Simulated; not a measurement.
# Ga2AsP: a trial structure relaxed, part 2 of 2

Where does this trial cell of Ga2AsP go when cell and atoms are let free?

DFT PBE, scalar-relativistic, plane waves, PAW. The steps go on from the part before.

## Step 4: Relaxation on the finer mesh

The end of the coarse run is made exact in the group found at a tolerance of 0.06 Å and reduced to its primitive cell.

Input file input.yaml:

```yaml
crystal:
  lattice:
    - [3.9599022005, 0.0, 0.0]
    - [-1.9799511003, 3.4293759022, 0.0]
    - [0.0, 0.0, 6.5265934775]
  atoms:
    - { symbol: Ga, position: [0.6666666667, 0.3333333333, 0.4927541179] }
    - { symbol: Ga, position: [0.3333333333, 0.6666666667, 0.0074965505] }
    - { symbol: P, position: [0.3333333333, 0.6666666667, 0.3742726309] }
    - { symbol: As, position: [0.6666666667, 0.3333333333, 0.8734767208] }
basis:
  ecutwfc: 420
kpoints:
  mp_grid: { grid: [12, 12, 4] }
hamiltonian:
  xc: pbe
scf:
  occupations: { method: gaussian, width: 0.02 }
output:
  forces: true
  stress: true
  eigenvalues: true
  write_density: true
  write_potential: true
  elf: true
  volumetric_format: npy
relax:
  adjacent_minimum: "off"
  f_tol: 0.01
  max_steps: 80
  cell: { stress_tol: 0.05 }
```

Command:

```sh
$ dft run input.yaml --threads 1 --pin off --max-ram 2560MiB --backend cpu --events-out ev --progress --plain --runs-dir out
```

The log of the run (excerpt; [...] marks lines left out):

```text
Warning: RAYON_NUM_THREADS=1 ignored (pool sized by the plan → 1); use --threads N
[...]
Pseudopotentials: kind: paw
Pseudopotential: Ga, paw, valence charge 13, recommended cutoff 420 eV (normal), Ga.paw
Pseudopotential: P, paw, valence charge 5, recommended cutoff 420 eV (normal), P.paw
Pseudopotential: As, paw, valence charge 15, recommended cutoff 420 eV (normal), As.paw
Functional definition: PBE
[...]
Crystal: 4 atoms, lattice volume = 88.631 Å³
Basis set: ecut = 420 eV, 1761 PW (Γ), exchange–correlation on 54×54×90 points (8 copies of the dense FFT grid, shifted against one another)
Bands: 28, of which v1, the nominal top of the filled ones, is band 23 counted from 1 (22 counted from 0)
Symmetry: 6 space group operations
Space group: P3m1 (ITA 156), of the structure as read, at distance tolerance 4.5e-5 Å
k-points: 69 of 576 (time reversal used)
[...]
        0.000000       0.034893       0.000000
        0.000000       0.000000       0.047796
  P = ⅓ Tr σ = 0.0392 GPa (0.392 kbar)
--- Band table (eV; the first three rows and the last of 69) ---
[... band rows left out ...]
[...]
--- Relaxed structure (2 steps of the walk, 2 accepted, 1 SCFs on fresh bases) ---
  F+E_penalty+E_count = -13179.33545377 eV   max|allowed force component| = 8.076e-3 eV/Å   (the final SCF, on the basis selected at the relaxed cell)
  cell:  # Å, volume = 88.8820 Å³
    - [3.963138832172752, 2.8891150458152356e-11, 4.297410442256936e-30]
    - [-1.9815694161113964, 3.4321789073717506, -2.148902735636877e-30]
    - [7.08286456134368e-30, -3.7589834477079366e-34, 6.534381866417481]
  atoms:
    - { symbol: Ga, position: [0.6666666666666667, 0.33333333333333337, 0.4922847106218545] }
    - { symbol: Ga, position: [0.3333333333333333, 0.6666666666666667, 0.007940353063113857] }
    - { symbol: P, position: [0.3333333333333333, 0.6666666666666667, 0.3744696039273155] }
    - { symbol: As, position: [0.6666666666666667, 0.33333333333333337, 0.8733053524877165] }
```

Wall time 64 s (1 thread of AMD EPYC 7R43 (Zen 3), shared host); peak memory 0.5 GiB.

Relaxation path:

```csv
step,energy from step 1 (eV/cell),largest force component (eV/Å),pressure (GPa),volume (Å³)
1,0.0000,0.0346,0.24,88.63
2,-0.0003,0.0081,0.04,88.88
3,-0.0003,0.0081,0.04,88.88
```

Step 1 is the start. Step 3 repeats the geometry before it on a plane-wave basis chosen anew for that cell, so its energy need not be comparable with the rows above.

|  | before | after | change |
| --- | --- | --- | --- |
| a (Å) | 3.960 | 3.963 | +0.1 % |
| b (Å) | 3.960 | 3.963 | +0.1 % |
| c (Å) | 6.527 | 6.534 | +0.1 % |
| volume (Å³/atom) | 22.16 | 22.22 | +0.3 % |
| shortest distance (Å) | 2.394 | 2.395 | +0.1 % |
| space group (0.01 Å) | P3m1 | P3m1 | same |

Forces and stress were held to the start's 6 operations: a distortion of lower symmetry was not tested.

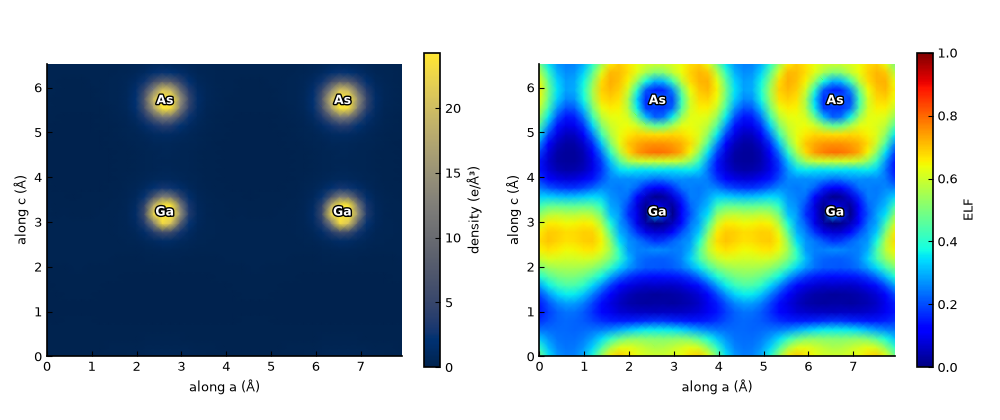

Density (left) and ELF (right) in a lattice plane of the grid's cell (edges 3.96 and 6.53 Å, at 0.333 of the third edge), which holds Ga and As. Only atoms in the plane are labelled; the density scale stops at 24.27 e/Å³. Both are smooth fields of the valence electrons: close to the nuclei they are not physical.

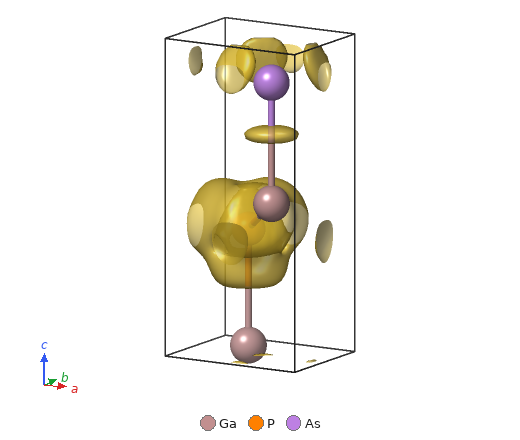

Surface of ELF = 0.73, drawn in one cell.

Maxima of ELF outside the ion cores: 0.92 on the P–Ga line, 0.9 Å from P; 0.79 on the As–Ga line, 1.2 Å from As.

## Step 5: What came out

This closing draws on all 2 parts. Changes of volume or cell count from the first structure of part 1.

| quantity | value |
| --- | --- |
| symmetry at the end (tolerance 0.02 Å) | space group P3m1 (No. 156) |
| conventional cell | a = 3.963 Å, b = 3.963 Å, c = 6.534 Å, α = 90.00°, β = 90.00°, γ = 120.00° |
| volume | 22.22 Å³/atom |
| energy over the elements, black P | -0.37 eV/atom |
| gap on the mesh | 0.71 eV |

**Reading.** The space group P3m1 (No. 156) is kept, and the volume per atom grows by 9.7 % from the first guess. It lies below the elements, which doesn't yet make it stable: competing phases were not computed in this session. No finished test with a distortion of lower symmetry is shown, so the end may be a saddle point.
